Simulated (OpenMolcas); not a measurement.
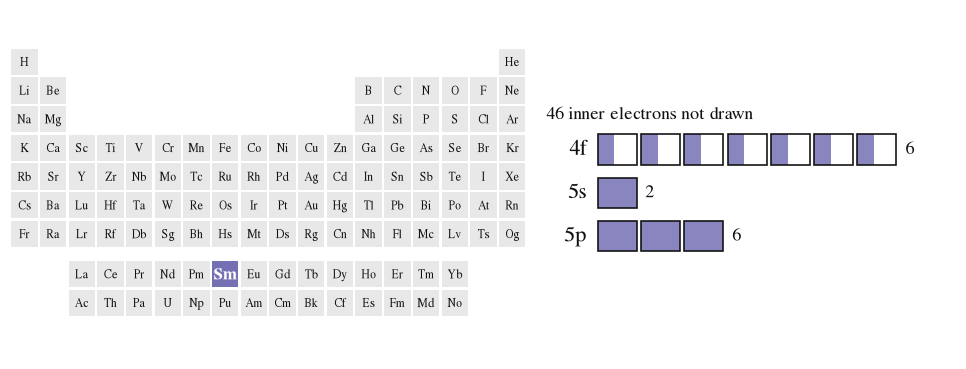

Left, the place of samarium in the periodic table; right, the outer shells of the leading configuration of the lowest level: a box for each of the 2l + 1 orbitals, shaded by the share of the shell that is filled, with the electron count at the right.

# Sm²⁺: multiconfigurational calculation (part 1 of 2)

Sm²⁺, among 8 point charges of −1 e at 2.84 Å, cube (Oh), whose field is part of the energies. Computed at this level: state-averaged CASSCF, active space 6 electrons in the shell 4f, basis ANO-RCC-VDZP, DKH2 scalar Hamiltonian, spin-orbit coupling by RASSI with atomic mean-field integrals (OpenMolcas).

Input file:
```
&GATEWAY
Coord
1

Sm 0.0 0.0 0.0
Basis=ANO-RCC-VDZP
Group=XYZ
NoMove
AngMom=0.0 0.0 0.0
AMFI
XField
4 Angstrom 0
1.639675 1.639675 1.639675 -1.000000
1.639675 1.639675 -1.639675 -1.000000
1.639675 -1.639675 1.639675 -1.000000
1.639675 -1.639675 -1.639675 -1.000000
&SEWARD
&RASSCF
FileOrb=start.orb
Symmetry=1
Spin=7
nActEl=6 0 0
Inactive=15 12
Ras2=0 7
CIRoot=7 7 1
SDav=7
CIMx=300
Iter=120 100
PrWF=0.3
OrbListing=Nothing
MaxOrb=0
>>> COPY $Project.JobIph JOB001
&RASSCF
FileOrb=start.orb
Symmetry=1
Spin=5
nActEl=6 0 0
Inactive=15 12
Ras2=0 7
CIRoot=140 140 1
SDav=140
CIMx=300
Iter=120 100
PrWF=0.3
OrbListing=Nothing
MaxOrb=0
CIOnly
>>> COPY $Project.JobIph JOB002
&RASSCF
FileOrb=start.orb
Symmetry=1
Spin=3
nActEl=6 0 0
Inactive=15 12
Ras2=0 7
CIRoot=162 162 1
SDav=588
CIMx=300
Iter=120 100
PrWF=0.3
OrbListing=Nothing
MaxOrb=0
CIOnly
>>> COPY $Project.JobIph JOB003
&RASSCF
FileOrb=start.orb
Symmetry=1
Spin=1
nActEl=6 0 0
Inactive=15 12
Ras2=0 7
CIRoot=162 162 1
SDav=490
CIMx=300
Iter=120 100
PrWF=0.3
OrbListing=Nothing
MaxOrb=0
CIOnly
>>> COPY $Project.JobIph JOB004
&RASSI
NrOfJobIphs=3 7 86 75
1 2 3 4 5 6 7
1 2 3 4 5 6 7 8 9 10 11 12 13 14 15 16 17 18 19 20 21 22 23 24 25 26 27
28 29 30 31 32 33 34 35 36 37 38 39 40 41 42 43 44 45 46 47 48 49 50 51
52 53 54 55 56 57 58 59 60 61 62 63 64 65 66 67 68 69 70 71 72 73 74 75
76 77 78 79 80 81 82 83 84 85 86
1 2 3 4 5 6 7 8 9 10 11 12 13 14 15 16 17 18 19 20 21 22 23 24 25 26 27
28 29 30 31 32 33 34 35 36 37 38 39 40 41 42 43 44 45 46 47 48 49 50 51
52 53 54 55 56 57 58 59 60 61 62 63 64 65 66 67 68 69 70 71 72 73 74 75
IphNames
JOB001
JOB002
JOB003
EJob
SpinOrbit
DIPRint=1.0
SOCoupling=1000.0
Subsets=2
Property=9
'ANGMOM' 1 'ANGMOM' 2 'ANGMOM' 3 'MLTPL  1' 1 'MLTPL  1' 2 'MLTPL  1' 3
'AMFI' 1 'AMFI' 2 'AMFI' 3
SOProperty=3
'ANGMOM' 1 'ANGMOM' 2 'ANGMOM' 3
```

The file start.orb holds starting orbitals from an earlier step. A driver script formed the levels outside the program, from RASSI's spin-orbit matrix and the active-space energies, averaged over the components of each term or state.

Hardware: 1 CPU thread, shared host.

Log (extracts):
```
--- SEWARD ---
Basis set label: SM.ANO-RCC...7S6P4D2F1G.

      Electronic valence basis set:
      ------------------
      Associated Effective Charge  62.000000 au
      Associated Actual Charge     62.000000 au
      Nuclear Model: Point charge

      Shell  nPrim  nBasis  Cartesian Spherical Contaminant
         s      25       7        X
         p      22       6        X
         d      15       4                 X
         f      11       2                 X
         g       4       1                 X
                  Relativistic Douglas-Kroll-Hess integrals:
                    - DKH order of Hamiltonian: 2
                    - DKH order of Properties : 0
                  Atomic mean-field integrals
--- RASSCF ---
Wave function specifications:
      -----------------------------

      Number of closed shell electrons          54
      Number of electrons in active shells       6
      Max number of holes in RAS1 space          0
      Max nr of electrons in RAS3 space          0
      Number of inactive orbitals               27
      Number of active orbitals                  7
      Number of secondary orbitals              34
      Spin quantum number                      3.0
      State symmetry                             1
Orbital specifications:
      -----------------------

      Symmetry species                           1   2
                                                ag  au
      Frozen orbitals                            0   0
      Inactive orbitals                         15  12
      Active orbitals                            0   7
      RAS1 orbitals                              0   0
      RAS2 orbitals                              0   7
      RAS3 orbitals                              0   0
      Secondary orbitals                        21  13
      Deleted orbitals                           0   0
      Number of basis functions                 36  32
      Number of CSFs                             7
      Number of root(s) required                 7
      Iter CI   SX   CI       RASSCF       Energy    max ROT     max BLB   max BLB  Level Ln srch  Step   QN
          iter iter root      energy       change     param      element    value   shift minimum  type update
 Nr of preliminary CI iterations:   1
      Total energies have been shifted. Add               -10000.00 au
        1   1    8    0  -420.85379482    0.00E+00  -2.53E-02   12  25 2  5.59E-02*  0.52   0.00    SX    NO
        2   1    7    0  -420.85811226   -4.32E-03*  1.65E-02    9  25 2  3.88E-02*  0.42   0.00    SX    NO
        3   1    7    0  -420.85959323   -1.48E-03* -1.20E-02   14  27 1  2.62E-02*  0.49   0.00    SX    NO
        4   1    7    0  -420.86039041   -7.97E-04* -8.20E-03   14  27 1 -1.87E-02*  0.44   0.00    SX    NO
        5   1    7    0  -420.86074006   -3.50E-04* -3.36E-03   14  27 1  1.31E-02*  0.48   0.58    LS   YES
        6   1    6    0  -420.86110537   -3.65E-04*  2.28E-04   10  20 2  6.78E-04*  0.46   1.02    QN   YES
        7   1    5    0  -420.86110667   -1.30E-06*  1.16E-04   10  20 2  3.27E-04*  0.46   1.51    LS   YES
        8   1    6    0  -420.86110684   -1.66E-07* -4.64E-05   10  20 2  1.50E-04*  0.46   1.00    QN   YES
        9   1    4    0  -420.86110689   -4.86E-08* -5.76E-06   10  20 2  1.64E-05   0.46   1.10    QN   YES
       10   1    3    0  -420.86110689   -5.93E-10  -8.76E-07   15  16 1 -3.99E-06   0.46   1.07    QN   YES
      Convergence after 10 iterations
       11   1    3    0  -420.86110689   -3.46E-11  -8.76E-07   15  16 1 -9.17E-07   0.46   1.07    QN   YES
      Natural orbitals and occupation numbers for root  1
      sym 2:   1.000000  -0.000000   1.000000   1.000000   1.000000   1.000000   1.000000
      Natural orbitals and occupation numbers for root  2
      sym 2:  -0.000000   1.000000   1.000000   1.000000   1.000000   1.000000   1.000000
      Natural orbitals and occupation numbers for root  3
      sym 2:   1.000000   1.000000  -0.000000   1.000000   1.000000   1.000000   1.000000
::    RASSCF root number  1 Total energy: -10420.86190320
::    RASSCF root number  2 Total energy: -10420.86113830
::    RASSCF root number  3 Total energy: -10420.86113830
::    RASSCF root number  4 Total energy: -10420.86113830
::    RASSCF root number  5 Total energy: -10420.86081003
::    RASSCF root number  6 Total energy: -10420.86081003
::    RASSCF root number  7 Total energy: -10420.86081003
--- RASSCF ---
Wave function specifications:
      -----------------------------

      Number of closed shell electrons          54
      Number of electrons in active shells       6
      Max number of holes in RAS1 space          0
      Max nr of electrons in RAS3 space          0
      Number of inactive orbitals               27
      Number of active orbitals                  7
      Number of secondary orbitals              34
      Spin quantum number                      2.0
      State symmetry                             1
Orbital specifications:
      -----------------------

      Symmetry species                           1   2
                                                ag  au
      Frozen orbitals                            0   0
      Inactive orbitals                         15  12
      Active orbitals                            0   7
      RAS1 orbitals                              0   0
      RAS2 orbitals                              0   7
      RAS3 orbitals                              0   0
      Secondary orbitals                        21  13
      Deleted orbitals                           0   0
      Number of basis functions                 36  32
      Number of CSFs                           140
      Number of root(s) required               140
      Iter CI   SX   CI       RASSCF       Energy    max ROT     max BLB   max BLB  Level Ln srch  Step   QN
          iter iter root      energy       change     param      element    value   shift minimum  type update
 Nr of preliminary CI iterations:   1
        1   1    0    0-10420.66087673    0.00E+00   0.00E+00   15  28 2 -1.77E-02*  0.00   0.00    SX    NO
      Natural orbitals and occupation numbers for root  1
      sym 2:   0.816363   0.806559   0.951630   0.951586   0.824943   0.819304   0.829615
      Natural orbitals and occupation numbers for root  2
      sym 2:   0.913150   0.806559   0.781151   0.781366   0.882435   0.910038   0.925302
      Natural orbitals and occupation numbers for root  3
      sym 2:   0.781747   0.872787   0.925588   0.908996   0.912920   0.820779   0.777183
::    RASSCF root number  1 Total energy: -10420.76254646
::    RASSCF root number  2 Total energy: -10420.76254646
::    RASSCF root number  3 Total energy: -10420.76235559
::    RASSCF root number  4 Total energy: -10420.76235559
::    RASSCF root number  5 Total energy: -10420.76235559
::    RASSCF root number  6 Total energy: -10420.74847448
::    RASSCF root number  7 Total energy: -10420.74846429
::    RASSCF root number  8 Total energy: -10420.74846429
::    RASSCF root number  9 Total energy: -10420.74846429
::    RASSCF root number 10 Total energy: -10420.74845889
::    RASSCF root number 11 Total energy: -10420.74845889
::    RASSCF root number 12 Total energy: -10420.74783076
::    RASSCF root number 13 Total energy: -10420.74783076
::    RASSCF root number 14 Total energy: -10420.74783076
::    RASSCF root number 15 Total energy: -10420.74773134
::    RASSCF root number 16 Total energy: -10420.74773134
::    RASSCF root number 17 Total energy: -10420.74773134
::    RASSCF root number 18 Total energy: -10420.74753501
::    RASSCF root number 19 Total energy: -10420.74753501
::    RASSCF root number 20 Total energy: -10420.74749445
::    RASSCF root number 21 Total energy: -10420.74749445
::    RASSCF root number 22 Total energy: -10420.74749445
::    RASSCF root number 23 Total energy: -10420.74307015
::    RASSCF root number 24 Total energy: -10420.74307015
::    RASSCF root number 25 Total energy: -10420.74307015
::    RASSCF root number 26 Total energy: -10420.74284652
::    RASSCF root number 27 Total energy: -10420.74284652
::    RASSCF root number 28 Total energy: -10420.74269477
::    RASSCF root number 29 Total energy: -10420.74269477
::    RASSCF root number 30 Total energy: -10420.74269477
--- RASSCF ---
Wave function specifications:
      -----------------------------

      Number of closed shell electrons          54
      Number of electrons in active shells       6
      Max number of holes in RAS1 space          0
      Max nr of electrons in RAS3 space          0
      Number of inactive orbitals               27
      Number of active orbitals                  7
      Number of secondary orbitals              34
      Spin quantum number                      1.0
      State symmetry                             1
Orbital specifications:
      -----------------------

      Symmetry species                           1   2
                                                ag  au
      Frozen orbitals                            0   0
      Inactive orbitals                         15  12
      Active orbitals                            0   7
      RAS1 orbitals                              0   0
      RAS2 orbitals                              0   7
      RAS3 orbitals                              0   0
      Secondary orbitals                        21  13
      Deleted orbitals                           0   0
      Number of basis functions                 36  32
      Number of CSFs                           588
      Number of root(s) required               162
      Iter CI   SX   CI       RASSCF       Energy    max ROT     max BLB   max BLB  Level Ln srch  Step   QN
          iter iter root      energy       change     param      element    value   shift minimum  type update
 Nr of preliminary CI iterations:   1
        1   1    0    0-10420.65457132    0.00E+00   0.00E+00   16  29 2 -1.89E-02*  0.00   0.00    SX    NO
      Natural orbitals and occupation numbers for root  1
      sym 2:   0.854150   0.830002   0.872985   0.857466   0.867023   0.868919   0.849454
      Natural orbitals and occupation numbers for root  2
      sym 2:   0.857506   0.829838   0.867439   0.852709   0.873142   0.867992   0.851375
      Natural orbitals and occupation numbers for root  3
      sym 2:   0.872869   0.830133   0.853815   0.848742   0.869458   0.866609   0.858374
::    RASSCF root number  1 Total energy: -10420.67897094
::    RASSCF root number  2 Total energy: -10420.67897094
::    RASSCF root number  3 Total energy: -10420.67897094
::    RASSCF root number  4 Total energy: -10420.67391563
::    RASSCF root number  5 Total energy: -10420.67391563
::    RASSCF root number  6 Total energy: -10420.67391563
::    RASSCF root number  7 Total energy: -10420.67388541
::    RASSCF root number  8 Total energy: -10420.67388541
::    RASSCF root number  9 Total energy: -10420.67386326
::    RASSCF root number 10 Total energy: -10420.67386326
::    RASSCF root number 11 Total energy: -10420.67386326
::    RASSCF root number 12 Total energy: -10420.67384292
::    RASSCF root number 13 Total energy: -10420.67384292
::    RASSCF root number 14 Total energy: -10420.67384292
::    RASSCF root number 15 Total energy: -10420.67384261
::    RASSCF root number 16 Total energy: -10420.67369823
::    RASSCF root number 17 Total energy: -10420.67369823
::    RASSCF root number 18 Total energy: -10420.67369823
::    RASSCF root number 19 Total energy: -10420.67368993
::    RASSCF root number 20 Total energy: -10420.67368993
::    RASSCF root number 21 Total energy: -10420.67351767
::    RASSCF root number 22 Total energy: -10420.67351767
::    RASSCF root number 23 Total energy: -10420.67351767
::    RASSCF root number 24 Total energy: -10420.67351494
::    RASSCF root number 25 Total energy: -10420.67351494
::    RASSCF root number 26 Total energy: -10420.67351494
::    RASSCF root number 27 Total energy: -10420.67015303
::    RASSCF root number 28 Total energy: -10420.67015303
::    RASSCF root number 29 Total energy: -10420.67015303
::    RASSCF root number 30 Total energy: -10420.67011684
--- RASSCF ---
Wave function specifications:
      -----------------------------

      Number of closed shell electrons          54
      Number of electrons in active shells       6
      Max number of holes in RAS1 space          0
      Max nr of electrons in RAS3 space          0
      Number of inactive orbitals               27
      Number of active orbitals                  7
      Number of secondary orbitals              34
      Spin quantum number                      0.0
      State symmetry                             1
Orbital specifications:
      -----------------------

      Symmetry species                           1   2
                                                ag  au
      Frozen orbitals                            0   0
      Inactive orbitals                         15  12
      Active orbitals                            0   7
      RAS1 orbitals                              0   0
      RAS2 orbitals                              0   7
      RAS3 orbitals                              0   0
      Secondary orbitals                        21  13
      Deleted orbitals                           0   0
      Number of basis functions                 36  32
      Number of CSFs                           490
      Number of root(s) required               162
      Iter CI   SX   CI       RASSCF       Energy    max ROT     max BLB   max BLB  Level Ln srch  Step   QN
          iter iter root      energy       change     param      element    value   shift minimum  type update
 Nr of preliminary CI iterations:   1
        1   1    0    0-10420.60741458    0.00E+00   0.00E+00   16  29 2 -2.32E-02*  0.00   0.00    SX    NO
      Natural orbitals and occupation numbers for root  1
      sym 2:   0.852987   0.833063   0.869325   0.852987   0.869325   0.869325   0.852987
      Natural orbitals and occupation numbers for root  2
      sym 2:   0.881190   0.436833   0.973200   0.881190   0.973200   0.973200   0.881190
      Natural orbitals and occupation numbers for root  3
      sym 2:   1.033092   0.190946   1.024946   0.931357   1.009219   0.944200   0.866241
::    RASSCF root number  1 Total energy: -10420.64123195
::    RASSCF root number  2 Total energy: -10420.63742862
::    RASSCF root number  3 Total energy: -10420.63742279
::    RASSCF root number  4 Total energy: -10420.63742279
::    RASSCF root number  5 Total energy: -10420.63742279
::    RASSCF root number  6 Total energy: -10420.63741692
::    RASSCF root number  7 Total energy: -10420.63741692
::    RASSCF root number  8 Total energy: -10420.63741692
::    RASSCF root number  9 Total energy: -10420.63741101
::    RASSCF root number 10 Total energy: -10420.63705370
::    RASSCF root number 11 Total energy: -10420.63705370
::    RASSCF root number 12 Total energy: -10420.63705370
::    RASSCF root number 13 Total energy: -10420.63703314
::    RASSCF root number 14 Total energy: -10420.63703314
::    RASSCF root number 15 Total energy: -10420.63697857
::    RASSCF root number 16 Total energy: -10420.63697857
::    RASSCF root number 17 Total energy: -10420.63697857
::    RASSCF root number 18 Total energy: -10420.63688891
::    RASSCF root number 19 Total energy: -10420.63688891
::    RASSCF root number 20 Total energy: -10420.63688891
::    RASSCF root number 21 Total energy: -10420.63678550
::    RASSCF root number 22 Total energy: -10420.63678550
::    RASSCF root number 23 Total energy: -10420.63677582
::    RASSCF root number 24 Total energy: -10420.63677582
::    RASSCF root number 25 Total energy: -10420.63677582
::    RASSCF root number 26 Total energy: -10420.63676140
::    RASSCF root number 27 Total energy: -10420.63197014
::    RASSCF root number 28 Total energy: -10420.63197014
::    RASSCF root number 29 Total energy: -10420.63197014
::    RASSCF root number 30 Total energy: -10420.63196764
```

(Continued in part 2.) Outcome of the run: converged.

The OpenMolcas run behind this took 70 s of wall time on one thread (processor not recorded).
